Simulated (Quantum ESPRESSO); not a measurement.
# The crystal structure of K₂OsBr₆

K₂OsBr₆ (space group Fm3̄m, No. 225), with a = 9.877 Å. This is the relaxed structure, by LDA in Quantum ESPRESSO.

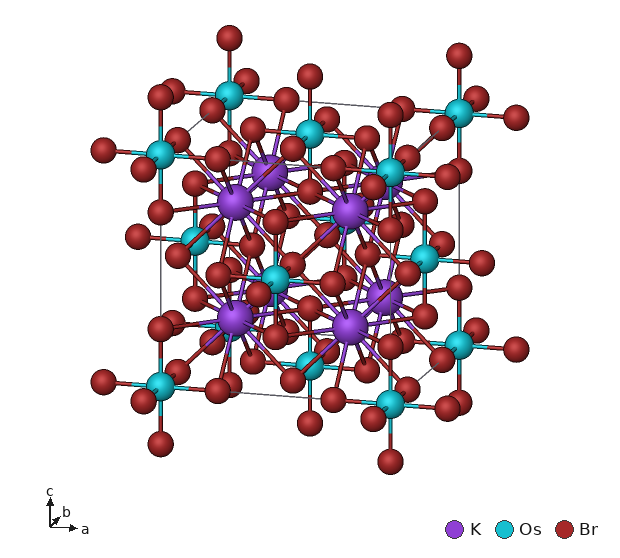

Atoms beyond the cell are drawn where they complete the neighbours of those inside.

## Read from the plot

1. By how many Br atoms is K surrounded, and in which shape?
2. How many Br atoms surround each Os, and how are they arranged?
3. And seen from Br: to which atoms is it bound?

## Answers

1. Twelve Br, at the corners of a regular cuboctahedron, 3.49 Å away.
2. Six Br, at the corners of a regular octahedron, 2.45 Å away.
3. To four K and one Os.

Whether K₂OsBr₆ takes this structure at room conditions isn't tested here.

The run (Quantum ESPRESSO's pw.x, cell relaxation, LDA, K2OsBr6, 9 atoms, k-mesh 4×4×4, cutoff 612.3 eV) took 8.5 min on 4 MPI ranks of Arm Neoverse V1, shared host.

[This study's Quantum ESPRESSO runs used version 7.5.]
